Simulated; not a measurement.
# Effective band structure of Ba2LaIrO6, part 2 of 3

Aim: the bands of Ba2LaIrO6 unfolded onto the small cell's zone, to see what the superstructure does to them.

DFT, LDA+U, plane-wave PAW, default files, scalar-relativistic (the session's first sound run).

So far: Starting point; Unfolding onto the small cell.

**2. Unfolding onto the small cell (continued)**

The DOS has structure finer than the step of the table below, so its rows give means over 2.5 eV, whole bins alone (the curve runs from -28.4 to 5.33 eV). Peaks (eV: height): total -26.88: 40, -14.07: 17.9, -11.97: 39.7, -5.38: 18.9; O 2p -5.38: 9.00, -4.97: 8.67, -2.98: 8.71, -2.27: 14.4; Ba 5p -11.97: 37.8; Ir 5d -5.38: 8.46, -4.97: 6.58, -0.38: 3.62, 0.12: 2.64; La 5d -17.18: 0.938, -2.98: 1.14, 4.53: 5.91.

* holds the states left over by the projection beside any projected weight of its own, shared among the starred shells. Table of DOS by E, zero at the Fermi level; means over each step; 7 of 16 lines; values in states/eV/cell:

| E (eV) | total | O 2p | Ba 5p | Ir 5d | La 5d | O 2s | Ba 5d* |
| --- | --- | --- | --- | --- | --- | --- | --- |
| -20.0 | 0 | 0 | 0 | 0 | 0 | 0 | 0 |
| -17.5 | 4.80 | 0.0295 | 0.0418 | 0.148 | 0.165 | 3.61 | 0 |
| -15.0 | 2.40 | 0.187 | 0.0174 | 0.0437 | 0.00101 | 0.441 | 0 |
| -12.5 | 4.80 | 0.0833 | 4.56 | 0.0118 | 0.0418 | 0.0619 | 6.9e-4 |
| -10.0 | 0 | 0 | 0 | 0 | 0 | 0 | 0 |
| -7.5 | 0.263 | 0.137 | 0 | 0.0884 | 0.0212 | 0.00783 | 4.2e-4 |
| -5.0 | 5.54 | 3.23 | 0 | 1.61 | 0.182 | 0.117 | 0.0310 |
| -2.5 | 8.60 | 7.66 | 0 | 0.0591 | 0.326 | 0.0351 | 0.135 |
| 0.0 | 2.40 | 0.992 | 0 | 1.18 | 0.0876 | 8.2e-4 | 0.0505 |
| 2.5 | 1.33 | 0.334 | 0 | 0.506 | 0.102 | 0.117 | 0.127 |

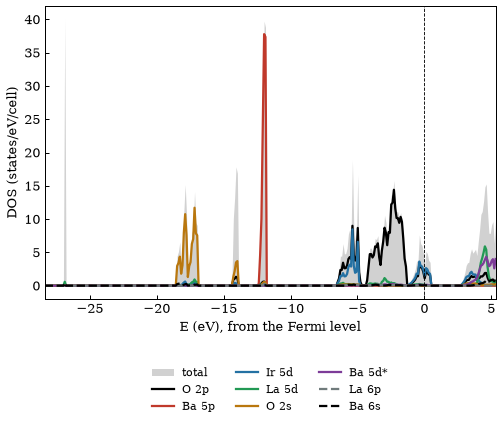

DOS against E.

Sums over each group's atoms; a table of it gives point samples, which can step over narrow peaks. Table of DOS of the group by E, zero at the Fermi level; 7 of 13 lines; values in states/eV:

| E (eV) | O5: O 2p | Ba3: Ba 5p | Ir1: Ir 5d | La2: La 5d | O5: O 2s | La2: La 6p | Ba3: Ba 6s |
| --- | --- | --- | --- | --- | --- | --- | --- |
| -20.0 | 0 | 0 | 0 | 0 | 0 | 0 | 0 |
| -17.5 | 0.0405 | 0.0315 | 0.200 | 0.264 | 3.65 | 0 | 0.0560 |
| -15.0 | 0 | 0 | 0 | 0 | 0 | 0 | 0 |
| -12.5 | 0.0131 | 0 | 0.00251 | 0.0107 | 0.00135 | 2.0e-4 | 8.8e-5 |
| -10.0 | 0 | 0 | 0 | 0 | 0 | 0 | 0 |
| -7.5 | 0 | 0 | 0 | 0 | 0 | 0 | 0 |
| -5.0 | 4.80 | 0 | 3.03 | 0.107 | 0.186 | 0.147 | 0.0390 |
| -2.5 | 10.5 | 0 | 0.0603 | 0.421 | 0.0470 | 0.0694 | 0.100 |
| 0.0 | 1.88 | 0 | 2.30 | 0.130 | 0.00198 | 0.00513 | 0.0634 |
| 2.5 | 0.00229 | 0 | 0.00533 | 0.00289 | 0.00174 | 1.3e-5 | 1.8e-6 |
| 5.0 | 0.747 | 0 | 0.137 | 0.814 | 0.185 | 0.00811 | 0.823 |

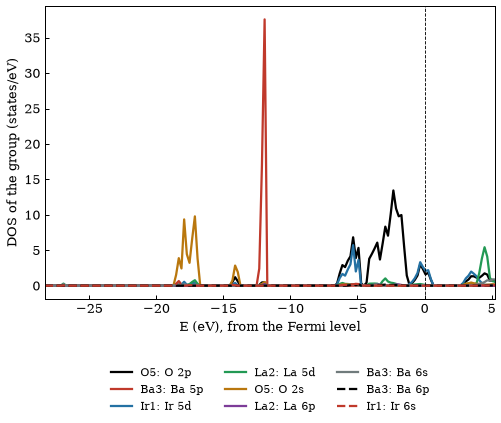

DOS of the group against E.

This run's widths, added to any smearing of the DOS itself: Gaussian 0.6 eV, Lorentzian 0.1 eV plus 0.03 an eV of depth. The intensity by binding energy, zero at the Fermi level; values in % of the maximum within 13 eV:

| binding energy (eV) | 21.2 eV | 60 eV | 600 eV | 1486.7 eV | 8047.8 eV |
| --- | --- | --- | --- | --- | --- |
| 0.0 | 22.3 | 23.2 | 14.8 | 18.2 | 10.9 |
| 2.5 | 94.1 | 92.5 | 25.0 | 7.30 | 2.21 |
| 5.0 | 50.4 | 53.9 | 30.4 | 33.1 | 20.3 |
| 7.5 | 1.63 | 1.81 | 1.66 | 1.57 | 1.15 |
| 10.0 | 0.333 | 0.779 | 3.14 | 2.93 | 2.79 |
| 12.5 | - | 6.17 | 47.5 | 47.0 | 46.8 |
| 15.0 | - | 3.23 | 13.2 | 10.4 | 9.20 |
| 17.5 | - | 26.0 | 87.4 | 44.3 | 21.8 |
| 20.0 | - | 1.22 | 4.29 | 2.40 | 1.56 |
| 22.5 | - | 0.324 | 1.35 | 0.915 | 0.971 |
| 25.0 | - | 0.292 | 2.46 | 2.13 | 3.49 |
| 27.5 | - | 1.11 | 14.0 | 12.8 | 22.7 |

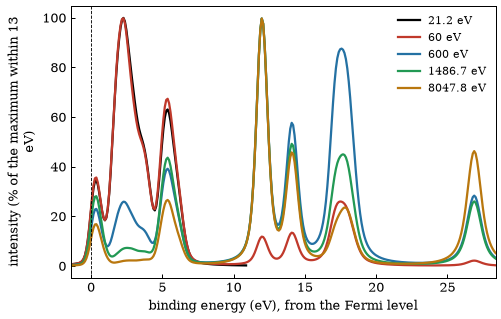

Intensity against binding energy.

Maxima picked by a test of local sharpness, so broad peaks and shoulders can be missing; peaks within 0.45 eV of a curve's cut are left out. Valence peaks, by row:

| photon energy (eV) | binding energy (eV) | height (% of the maximum within 13 eV) | main shell | its share (%) |
| --- | --- | --- | --- | --- |
| 21.2 | 5.35 | 63.19 | O 2p | 61.02 |
| 21.2 | 2.25 | 100 | O 2p | 93.97 |
| 21.2 | 0.35 | 34.77 | O 2p | 49.28 |
| 60 | 17.5 | 26.01 | O 2s | 87.29 |
| 60 | 14.1 | 13.48 | O 2s | 37.13 |
| 60 | 12 | 11.9 | Ba 5p | 71.83 |
| 60 | 5.35 | 67.54 | O 2p | 59.25 |
| 60 | 2.25 | 100 | O 2p | 97.51 |
| 60 | 0.35 | 35.89 | O 2p | 49.55 |
| 600 | 26.85 | 28.36 | Ba 5s | 97.62 |
| 600 | 17.55 | 87.6 | O 2s | 87.12 |
| 600 | 14.1 | 57.86 | La 5p | 63.72 |
| 600 | 12 | 100 | Ba 5p | 94.38 |
| 600 | 5.35 | 39.22 | Ir 5d | 65.93 |
| 600 | 2.3 | 25.96 | O 2p | 71.29 |
| 600 | 0.35 | 23.15 | Ir 5d | 75.02 |
| 1487 | 26.9 | 26.04 | Ba 5s | 98.27 |
| 1487 | 17.7 | 45 | O 2s | 71.2 |
| 1487 | 14.1 | 49.39 | La 5p | 77.41 |
| 1487 | 12 | 100 | Ba 5p | 96.62 |
| 1487 | 5.35 | 43.67 | Ir 5d | 90.27 |
| 1487 | 2.55 | 7.31 | O 2p | 32.67 |
| 1487 | 0.35 | 28.32 | Ir 5d | 93.51 |
| 8048 | 26.9 | 46.29 | Ba 5s | 99.29 |
| 8048 | 17.8 | 23.63 | O 2s | 45.6 |
| 8048 | 14.1 | 45.94 | La 5p | 87.04 |
| 8048 | 12 | 100 | Ba 5p | 97.95 |
| 8048 | 5.35 | 26.65 | Ir 5d | 91.61 |
| 8048 | 0.35 | 16.97 | Ir 5d | 96.62 |

The intensity has structure finer than the step of the table below, so its rows give means over 2.5 eV, whole bins alone (the curve runs from -28.4 to 1.43 eV). Peaks (eV: height): Ir L-beta5 -5.28: 100.0; O K -5.38: 41.4, -2.27: 99.9, -0.28: 21.5.

Shapes are the site's partial DOS without matrix elements, which overweights lines from ligand s bands. The intensity by emission energy less the core level's binding energy, zero at the Fermi level; means over each step; values in % of the unpolarised maximum:

| emission energy less the core level's binding energy (eV) | Ir L-beta5 | O K |
| --- | --- | --- |
| -25.0 | 3.44 | 0.0403 |
| -22.5 | 5.16 | 0.0420 |
| -20.0 | 8.85 | 0.0774 |
| -17.5 | 13.5 | 0.319 |
| -15.0 | 14.9 | 1.37 |
| -12.5 | 18.3 | 1.14 |
| -10.0 | 30.5 | 0.401 |
| -7.5 | 66.0 | 2.96 |
| -5.0 | 95.1 | 28.5 |
| -2.5 | 72.9 | 65.7 |
| 0.0 | 59.5 | 8.34 |

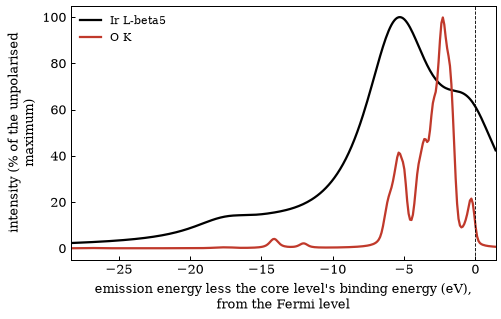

Intensity against emission energy less the core level's binding energy.

Sums over each group's atoms; left-over states aren't shared out by site. Site centres, by row:

| group | element | shell | occupied states | centre of occupied part (eV) | centre up to the window's top (eV) |
| --- | --- | --- | --- | --- | --- |
| Ir1 | Ir | 6s | 0.5784 | -11.92 | -9.791 |
| Ir1 | Ir | 5d | 6.862 | -4.794 | -2.624 |
| La2 | La | 6s | 0.4558 | -13.74 | -3.932 |
| La2 | La | 5p | 5.448 | -14.97 | -14.97 |
| La2 | La | 6p | 0.4886 | -4.712 | -4.09 |
| La2 | La | 5d | 2.093 | -7.222 | 0.3148 |
| La2 | La | 4f | 0.2397 | -4.346 | 1.151 |
| Ba3 | Ba | 5s | 3.805 | -26.88 | -26.88 |
| Ba3 | Ba | 6s | 0.664 | -10.38 | -1.285 |
| Ba3 | Ba | 5p | 11.54 | -12.06 | -12.06 |
| Ba3 | Ba | 6p | 0.3322 | -3.661 | -2.503 |
| O5 | O | 2s | 10.69 | -16.68 | -15.6 |
| O5 | O | 2p | 29.99 | -3.387 | -2.687 |

Shapes are the site's partial DOS without matrix elements, which overweights lines from ligand s bands. Emission peaks, by row:

| line | energy (eV) | height (%) |
| --- | --- | --- |
| Ir L-beta5 | -5.3 | 100 |
| O K | -5.35 | 41.59 |
| O K | -3.55 | 47.48 |
| O K | -2.3 | 100 |
| O K | -0.3 | 21.64 |

Broadened DOS, unweighted empty DOS against E, zero at the Fermi level; read off at these points:

| E (eV) | broadened DOS, unweighted empty DOS (states/eV/cell) |
| --- | --- |
| -0.50 | 0.112 |
| 0.00 | 1.95 |
| 0.28 | 2.67 |
| 0.50 | 1.77 |
| 1.00 | 0.0815 |
| 1.50 | 1.4e-4 |
| 2.00 | 0.00188 |
| 2.50 | 0.196 |
| 3.00 | 1.97 |
| 3.50 | 4.56 |
| 4.00 | 7.33 |
| 4.50 | 11.6 |
| 4.58 | 11.6 |

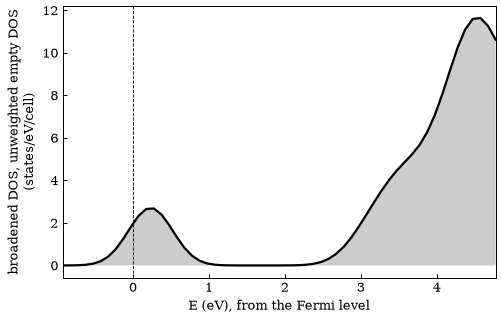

Broadened DOS, unweighted empty DOS against E.

Recipe: projected DOS times atomic cross section and asymmetry factor (linear light, 0° from the polarisation), occupied states only, Fermi edge at 300 K, a Lorentzian width of 0.1 eV growing by 0.03 eV per eV of binding energy, and a resolution of 0.6 eV. Curves are cut 10 eV under the photon energy, above any shell that the free atom's threshold puts out of reach, or at the lower edge of the window: 10.9 eV at 21.2 eV, 28.4 eV at 60 eV, 28.4 eV at 600 eV, 28.4 eV at 1486.7 eV and 28.4 eV at 8047.8 eV. A star in tables and legends marks shells that hold the states left over by the projection (1.0 % of the filled ones), a stand-in for orbitals that the files don't project on. Matrix elements of the solid and inelastic losses aren't modelled, nor non-dipole terms, which matter above 3 keV.

Share of each shell in the spectrum's area (%), by photon energy:

| shell | 21.2 eV | 60 eV | 600 eV | 1486.7 eV | 8047.8 eV |
| --- | --- | --- | --- | --- | --- |
| Ir 5d | 14.3 | 14.4 | 11.1 | 22.1 | 16.2 |
| La 5p | 0.0 | 1.5 | 11.0 | 15.0 | 18.5 |
| La 5d | 5.1 | 0.6 | 2.3 | 2.1 | 0.6 |
| Ba 5s | 0.0 | 0.7 | 8.3 | 10.1 | 21.4 |
| Ba 5p | 0.0 | 2.4 | 20.8 | 27.9 | 33.4 |
| O 2s | 0.0 | 13.2 | 34.6 | 19.5 | 7.9 |
| O 2p | 79.1 | 66.5 | 9.9 | 1.9 | 0.1 |

States with weight above 0.08 nearest the zero at Γ of the zone, within the window kept, -6.5 to 3.7 eV (levels that the program groups as degenerate share a row):

| E (eV) | weight, total | spin |
| --- | --- | --- |
| -2.48 | 2.77 | up |
| -2.27 | 2.77 | down |
| -1.97 | 2.42 | up |
| -1.82 | 2.45 | down |
| -1.54 | 0.25 | up |
| -1.32 | 0.25 | down |
| -0.85 | 1.32 | up |
| -0.37 | 1.48 | down |
| 2.61 | 1.43 | up |
| 2.81 | 1.67 | down |

States with weight above 0.08 nearest the zero at X of the zone, within the window kept, -6.5 to 3.7 eV (levels that the program groups as degenerate share a row):

| E (eV) | weight, total | spin |
| --- | --- | --- |
| -2.08 | 0.48 | up |
| -1.96 | 0.49 | down |
| -1.93 | 0.97 | up |
| -1.78 | 0.92 | down |
| -1.59 | 0.08 | up |
| -1.36 | 0.08 | down |
| -1.28 | 0.48 | up |
| -0.75 | 0.52 | down |
| -0.06 | 1.06 | up |
| 0.49 | 1.06 | down |

States with weight above 0.08 nearest the zero at M of the zone, within the window kept, -6.5 to 3.7 eV (levels that the program groups as degenerate share a row):

| E (eV) | weight, total | spin |
| --- | --- | --- |
| -2.08 | 0.52 | up |
| -1.96 | 0.51 | down |
| -1.93 | 1.03 | up |
| -1.78 | 1.08 | down |
| -1.59 | 0.92 | up |
| -1.36 | 0.92 | down |
| -1.28 | 0.52 | up |
| -0.75 | 0.48 | down |
| -0.06 | 0.94 | up |
| 0.49 | 0.94 | down |

States with weight above 0.08 nearest the zero at R of the zone, within the window kept, -6.5 to 3.7 eV (levels that the program groups as degenerate share a row):

| E (eV) | weight, total | spin |
| --- | --- | --- |
| -2.48 | 0.23 | up |
| -2.27 | 0.23 | down |
| -1.97 | 0.58 | up |
| -1.82 | 0.55 | down |
| -1.54 | 2.75 | up |
| -1.32 | 2.75 | down |
| -0.85 | 1.68 | up |
| -0.37 | 1.52 | down |
| 2.61 | 0.57 | up |
| 2.81 | 0.33 | down |

At the Fermi level the DOS is 3.24 states/eV a cell, and on the broadened curves Ir 5d holds 51 % of the total there.

Run time: 44 s on 4 threads of Arm Neoverse V2, shared host (SCF, states at listed k-points, bands and DOS, LDA+U, spin-polarised, Ba2LaIrO6, 10 atoms, k-mesh 8×8×8, cutoff 420 eV, dense mesh 10×10×10).

[end of part 2 of 3]

[Hosts, paths, dates, database ids (printed as entryN), source tags and the programs' standing remarks are cut or masked in the printed files.]

[Maps of the electrostatic potential energy from the program leave out the sawtooth potential of an applied field or a dipole correction, so their vacuum need not be flat; work functions include it.]
